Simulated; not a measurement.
# Single-point calculation of LiNbO2

- system: LiNbO2 (P6₃/mmc, 8 atoms in the cell)
- method: DFT, PBE, plane waves, PAW, no spin polarisation

The structure derives from an entry of the Crystallography Open Database. The geometry comes from this level: r2SCAN. Figures and captions count atoms from 1; the log counts them from 0 in places.

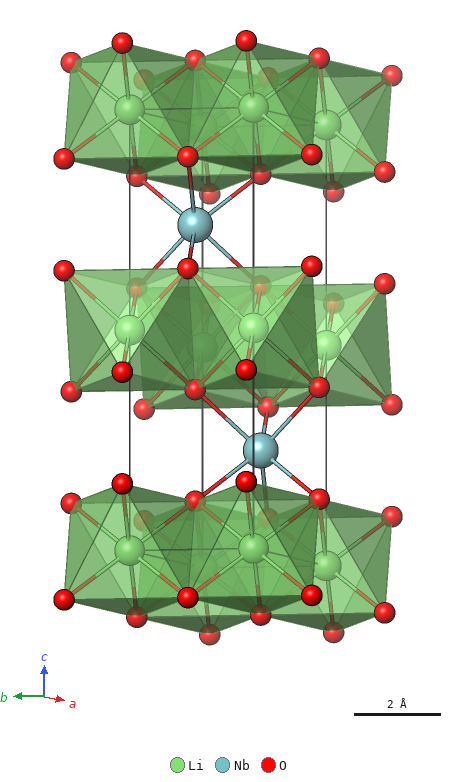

Fig. 1: The input geometry (polyhedral view of the cell of the calculation, seen at an oblique angle; polyhedra are completed across the faces of the cell).

The input
```yaml
crystal:
  lattice:
    - [2.9032350558, 0.0, 0.0]
    - [-1.4516175279, 2.5142753115, 0.0]
    - [0.0, 0.0, 10.4352471548]
  atoms:
    - { symbol: Li, position: [0.0, 0.0, 0.0] }
    - { symbol: Li, position: [0.0, 0.0, 0.5] }
    - { symbol: Nb, position: [0.3333333333, 0.6666666667, 0.75] }
    - { symbol: Nb, position: [0.6666666667, 0.3333333333, 0.25] }
    - { symbol: O, position: [0.3333333333, 0.6666666667, 0.123179739] }
    - { symbol: O, position: [0.6666666667, 0.3333333333, 0.623179739] }
    - { symbol: O, position: [0.3333333333, 0.6666666667, 0.376820261] }
    - { symbol: O, position: [0.6666666667, 0.3333333333, 0.876820261] }
kpoints:
  mp_grid: { grid: [6, 6, 2] }
  band_path:
    path:
      - [0.0, 0.0, 0.0]
      - [0.5, 0.0, 0.0]
      - [0.3333333333, 0.3333333333, 0.0]
      - [0.0, 0.0, 0.5]
      - [0.5, 0.0, 0.5]
      - [0.3333333333, 0.3333333333, 0.5]
    npoints: 1
hamiltonian:
  xc: pbe
scf:
  occupations: { method: fermi_dirac, width: 0.02 }
  n_extra_bands: 6
output:
  forces: true
  stress: true
  eigenvalues: true
basis:
  ecutwfc: 260
```

Machine: 2 threads of Intel Xeon @ 2.50GHz (Skylake/Cascade Lake), 189 GiB of memory available, shared host.

Launch command:
```bash
dft run input.yaml --threads 2 --pin off --max-ram 3686MiB --backend cpu --events-out ev --progress --plain --runs-dir out
```

Output
```
Warning: basis.ecutwfc = 260 eV is below the records' recommended 420 eV, and the density's cutoff is lower with it unless basis.ecutrho_ratio is high enough to keep the records' density cutoff: compare with a run at a higher cutoff
scf.n_extra_bands = 6 over 28 filled bands (N_el = 56.0): the run solves 34 bands
Engine: dft, x86_64-unknown-linux-gnu
Pseudopotentials: kind: paw
Pseudopotential: Li, paw, valence charge 3, recommended cutoff 420 eV (normal), Li.paw
Pseudopotential: Nb, paw, valence charge 13, recommended cutoff 420 eV (normal), Nb.paw
Pseudopotential: O, paw, valence charge 6, recommended cutoff 420 eV (normal), O.paw
Functional definition: PBE
  parameter kappa = 0.804
  parameter beta = 0.06672455060314922
  exchange = pbe_x(kappa = kappa, mu = beta*pi^2/3)
  correlation = pbe_c(beta = beta)
Crystal: 8 atoms, lattice volume = 76.172 Å³
Basis set: ecut = 260 eV, 723 PW (Γ), exchange–correlation on 32×32×120 points (8 copies of the dense FFT grid, shifted against one another)
Bands: 34, of which v1, the nominal top of the filled ones, is band 28 counted from 1 (27 counted from 0)
Symmetry: 24 space group operations
Space group: P63/mmc (ITA 194), of the structure as read, at distance tolerance 4.2e-5 Å
k-points: 14 of 72
Non-local potential: Li, projectors of the file, l = 0: 3, l = 1: 2, l = 2: 1
Non-local potential: Nb, projectors of the file, l = 0: 3, l = 1: 2, l = 2: 2, l = 3: 1
Non-local potential: O, projectors of the file, l = 0: 2, l = 1: 2, l = 2: 1
PAW form: soft (Blöchl's): semilocal exchange-correlation on the pseudo side does not see the compensation charge
PAW one-centre angular grid: Li, 110 points (default); XC on 64 Gauss nodes
PAW one-centre angular grid: Nb, 590 points (default); XC on 64 Gauss nodes
PAW one-centre angular grid: O, 110 points (default); XC on 64 Gauss nodes
Initial density: superposition of atomic densities (neutral atoms: chi_scale 0, normalization atom), corrected by the library's trained network
Initial wavefunctions: pseudopotential atomic-orbital guess
Functional: x = pbe(κ = 0.804, μ = 0.2195149727645171), c = pbe(β = 0.06672455060314922)
SCF iter   1: F=—  HF=-11786.812437 eV  |F-HF|=—  |Δ(HF+E_count)|=         —  Δρ=4.93e-2  dr2=6.87e-1  ethr=1.77e-3  ⟨swp⟩=6.3  Hψ=2013  notcnv=0
preconditioner: auto → Resta (q_TF=auto, 2.592 Å⁻¹)  ε∞=6.3  [insulator: Δε(μ)=1.689 eV  Ē_g=11.124 eV  σ=0.020 eV  W_gap=1.00  n_scr=26 (ndim 8)  ℏωp=25.5 eV  f_vac=0.000  D(μ)=0.00/eV (n_scr^D=0)  ε∞_Penn≈6.3]
SCF iter   2: F=—  HF=-11786.692824 eV  |F-HF|=—  |Δ(HF+E_count)|=   1.20e-1  Δρ=1.79e-2  dr2=1.09e-1  ethr=1.23e-3  ⟨swp⟩=2.1  Hψ=872  notcnv=0  defer=22
SCF iter   3: F=—  HF=-11786.696809 eV  |F-HF|=—  |Δ(HF+E_count)|=   3.98e-3  Δρ=9.84e-3  dr2=1.60e-2  ethr=1.95e-4  ⟨swp⟩=2.0  Hψ=651  notcnv=0  defer=26
SCF iter   4: F=—  HF=-11786.704072 eV  |F-HF|=—  |Δ(HF+E_count)|=   7.26e-3  Δρ=1.08e-3  dr2=3.49e-4  ethr=2.86e-5  ⟨swp⟩=2.1  Hψ=708  notcnv=0  defer=26
SCF iter   5: F=—  HF=-11786.704199 eV  |F-HF|=—  |Δ(HF+E_count)|=   1.27e-4  Δρ=1.07e-4  dr2=8.33e-6  ethr=6.24e-7  ⟨swp⟩=2.0  Hψ=646  notcnv=0  defer=26
SCF iter   6: F=—  HF=-11786.704021 eV  |F-HF|=—  |Δ(HF+E_count)|=   1.78e-4  Δρ=2.55e-5  dr2=7.68e-7  ethr=1.49e-8  ⟨swp⟩=2.1  Hψ=769  notcnv=0  defer=26
SCF iter   7: F=-11786.704022 eV  HF=-11786.704022 eV  |F-HF|=2.22e-9  |Δ(HF+E_count)|=   1.56e-7  Δρ=4.17e-6  dr2=1.05e-8  ethr=1.79e-10  ⟨swp⟩=7.9  Hψ=1785  notcnv=0
SCF 1 converged in 7 iterations: F = -11786.704022 eV  dr2 = 1.05e-8
  greatest PAW one-centre occupation: 1.002 electrons in one spin orbital (limit 2), on the Nb atom at site 3 (counted from 0), in its partial waves of l = 1
NSCF: frozen V_eff on 6 k-points
SCF converged after 7 iterations
Free energy (F): -11786.704022 eV
Harris-Foulkes:  -11786.704022 eV  (|F-HF|=2.22e-9)
Internal energy: -11786.704022 eV  (E = F + TS)
E sigma→0 (E₀):  -11786.704022 eV
Fermi energy:    14.352679 eV
--- Per-component energies (eV) ---
  E_band       = -328.808741
  E_kinetic    = 1569.291006
  E_local      = -3224.823929  (includes V_loc(G=0)·N_el)
  E_nonlocal   = 335.418026
  E_hartree    = 1105.517155
  E_xc         = -680.615467
  E_vxc        = -847.316420  (∫ρ·V_xc dr)
  E_paw        = -6811.044983  (= ΣΔE_a)
  E_vpaw       = -372.466096  (= ΣTr[D̂ρ^β])
  E_aug_tail   = 0.055263  (compensation charges beyond the density's cutoff)
  E_ewald      = -4080.501094
  E_smearing   = -0.000000  (= −TS)
  E_closure    = -0.000000  (closes the sum)
  Σ components = -11786.704022   (vs F -11786.704022, Δ=0.00e0)
--- Forces (eV/Å), atoms counted from 1 ---
  atom   1  Li     0.00000000     0.00000000     0.00000000
  atom   2  Li     0.00000000     0.00000000    -0.00000000
  atom   3  Nb     0.00000000     0.00000000     0.00000000
  atom   4  Nb    -0.00000000    -0.00000000     0.00000000
  atom   5  O     -0.00000000    -0.00000000     0.16143912
  atom   6  O      0.00000000     0.00000000     0.16143912
  atom   7  O     -0.00000000    -0.00000000    -0.16143912
  atom   8  O      0.00000000     0.00000000    -0.16143912
  max |Σ_I F_I| component: 3.70e-17 eV/Å
--- Stress (GPa, compression-positive) ---
        0.976606       0.000000       0.000000
       -0.000000       0.976606       0.000000
        0.000000       0.000000       2.326407
  P = ⅓ Tr σ = 1.4265 GPa (14.265 kbar)
--- Band table (eV; the first three rows and the last of 14) ---
  k-point 0: bands = ["-42.3703", "-42.3682", "-32.3698", "-32.3695", "-18.7292", "-18.7180", "-17.7827", "-17.7827", "-17.7742", "-17.7742", "-7.1335", "-6.9563", "-5.9580", "-5.7094", "5.5594", "6.4770", "8.2697", "8.4280", "8.4280", "8.4931", "8.4931", "9.2230", "9.2230", "9.2531", "9.2531", "9.9956", "13.1517", "13.5308", "15.1915", "15.1915", "15.2833", "15.2833", "16.5180", "16.5247"]
  k-point 1: bands = ["-42.3695", "-42.3695", "-32.3699", "-32.3699", "-18.7249", "-18.7249", "-17.7788", "-17.7788", "-17.7788", "-17.7788", "-7.0520", "-7.0520", "-5.8288", "-5.8288", "5.9192", "5.9192", "8.4820", "8.4820", "8.4820", "8.4820", "9.1627", "9.1627", "9.2018", "9.2018", "9.2018", "9.2018", "13.3804", "13.3804", "15.2422", "15.2422", "15.2422", "15.2422", "16.5215", "16.5215"]
  k-point 2: bands = ["-42.3219", "-42.3216", "-32.3627", "-32.3625", "-18.6331", "-18.6273", "-18.1495", "-18.1480", "-17.8524", "-17.8496", "-6.8327", "-6.6478", "-6.0311", "-5.8200", "5.9233", "6.8538", "7.6868", "7.7192", "7.9219", "8.3990", "8.6838", "8.7639", "8.8348", "8.9142", "9.3401", "9.9017", "12.6866", "12.8118", "15.3863", "15.5161", "15.6386", "15.7245", "16.1613", "16.2846"]
  k-point 13: bands = ["-42.1526", "-42.1526", "-32.3401", "-32.3401", "-18.8612", "-18.8612", "-18.6158", "-18.6158", "-18.2842", "-18.2842", "-6.2394", "-6.2394", "-5.7495", "-5.7495", "5.9698", "5.9698", "7.0597", "7.0597", "7.3373", "7.3373", "7.8009", "7.8009", "8.7196", "8.7196", "8.7686", "8.7686", "12.9718", "12.9718", "15.6701", "15.6701", "17.5240", "17.5240", "17.6941", "17.6941"]
```

File bands.tsv
```
# k_distance	band_0	band_1	band_2	band_3	band_4	band_5	band_6	band_7	band_8	band_9	band_10	band_11	band_12	band_13	band_14	band_15	band_16	band_17	band_18	band_19	band_20	band_21	band_22	band_23	band_24	band_25	band_26	band_27	band_28	band_29	band_30	band_31	band_32	band_33
# fermi_ev = 14.352679
# lock_threshold_ev = 1e-6
# [0, 0, 0] at k_distance = 0.000000
# [0.5, 0, 0] at k_distance = 1.249502
# [0.3333333333, 0.3333333333, 0] at k_distance = 1.970903
# [0, 0, 0.5] at k_distance = 3.444778
# [0.5, 0, 0.5] at k_distance = 4.694281
# [0.3333333333, 0.3333333333, 0.5] at k_distance = 5.415681
# levels_relative_to = fermi_ev
# free_energy_ev = -11786.704022
# largest_residual_norms_ev = 2.999e-4 3.300e-4 2.873e-4 3.268e-4 6.191e-4 7.366e-4 7.112e-4 9.053e-4 7.078e-4 9.308e-4 1.005e-4 7.498e-4 1.520e-4 1.875e-4 2.595e-4 2.738e-4 4.274e-4 4.936e-4 7.656e-4 8.714e-4 8.022e-4 9.591e-4 6.080e-4 6.116e-4 8.079e-4 7.498e-4 5.723e-4 7.376e-4 8.808e-4 1.382e-3 1.193e-3 1.260e-3 1.389e-3 2.417e-3
0.000000	-56.722973	-56.720876	-46.722513	-46.722226	-33.081907	-33.070630	-32.135415	-32.135415	-32.126849	-32.126849	-21.486154	-21.309024	-20.310696	-20.062034	-8.793298	-7.875660	-6.082948	-5.924662	-5.924662	-5.859592	-5.859592	-5.129695	-5.129695	-5.099625	-5.099625	-4.357081	-1.200936	-0.821901	0.838868	0.838868	0.930610	0.930610	2.165273	2.172065
1.249502	-56.529146	-56.528854	-46.695579	-46.694366	-33.516663	-33.512396	-32.684330	-32.682920	-32.417442	-32.414766	-20.625180	-20.512092	-20.341962	-20.213974	-8.472562	-8.224155	-7.910476	-7.634842	-7.280232	-6.533550	-6.482855	-6.307744	-5.358117	-5.348743	-5.196167	-4.808705	-2.017722	-1.758529	1.813642	2.642988	2.671391	2.715594	3.410121	3.444247
1.970903	-56.505006	-56.505006	-46.692876	-46.691385	-33.214156	-33.214156	-32.973416	-32.966012	-32.631562	-32.631562	-20.589491	-20.589491	-20.101574	-20.101574	-8.390438	-8.366425	-7.458599	-7.458599	-6.587468	-6.521905	-6.445999	-6.445999	-6.327336	-6.327336	-5.231107	-5.231107	-1.402520	-1.357925	1.313883	1.313883	3.205814	3.205814	3.278826	3.333031
3.444778	-56.722132	-56.722132	-46.722605	-46.722605	-33.077565	-33.077565	-32.131435	-32.131435	-32.131435	-32.131435	-21.404668	-21.404668	-20.181523	-20.181523	-8.433485	-8.433485	-5.870632	-5.870632	-5.870632	-5.870632	-5.189978	-5.189978	-5.150882	-5.150882	-5.150882	-5.150882	-0.972318	-0.972318	0.889533	0.889533	0.889533	0.889533	2.168850	2.168850
4.694281	-56.528937	-56.528937	-46.694464	-46.694464	-33.515165	-33.515165	-32.679610	-32.679610	-32.413683	-32.413683	-20.580024	-20.580024	-20.265420	-20.265420	-8.362643	-8.362643	-7.819361	-7.819361	-6.855158	-6.855158	-6.451188	-6.451188	-5.293718	-5.293718	-4.942204	-4.942204	-1.916943	-1.916943	2.142285	2.142285	2.719667	2.719667	3.414070	3.414070
5.415681	-56.505276	-56.505276	-46.692752	-46.692752	-33.213919	-33.213919	-32.968458	-32.968458	-32.636925	-32.636925	-20.592029	-20.592029	-20.102227	-20.102227	-8.382925	-8.382925	-7.293005	-7.293005	-7.015413	-7.015413	-6.551808	-6.551808	-5.633056	-5.633056	-5.584063	-5.584063	-1.380854	-1.380854	1.317392	1.317392	3.171322	3.171322	3.341381	3.341381
```

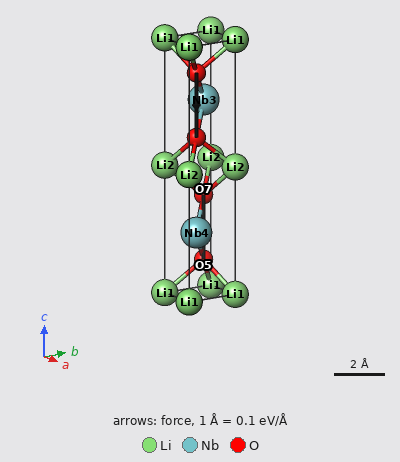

Fig. 2: Forces on the atoms as black arrows (ball-and-stick view of the cell of the calculation, seen slightly off an axis; atoms are numbered from 1 in the order of the input). The largest act on all 4 O atoms (0.16 eV/Å). The geometry is not a stationary point of this energy.

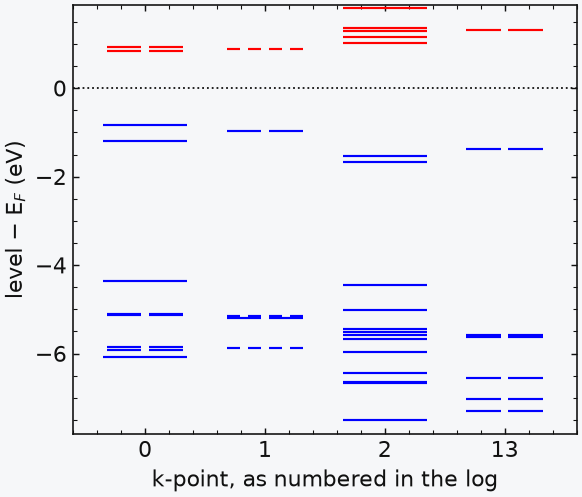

Fig. 3: Kohn–Sham levels near the Fermi level (dotted) at the few k-points that the log prints; levels within 0.02 eV of each other stand side by side. Among these points the highest filled and lowest empty levels are 1.66 eV apart, which is the gap on the mesh.

Key numbers

| quantity | value |
| --- | --- |
| outcome | converged |
| space group (tolerance 0.01 Å) | P6₃/mmc (194) |
| electrons treated | 56 |
| free energy | −11786.7040 eV |
| Fermi energy | 14.353 eV |
| gap on the k-point mesh | 1.66 eV |
| pressure | 1.43 GPa |
| largest force (length of the vector) | 0.161 eV/Å |
| wall time | 3.9 s (CPU time 3.8 s) |
| peak memory | 0.32 GiB |

Remarks

Warnings of the run: the cutoff is below the recommended one.
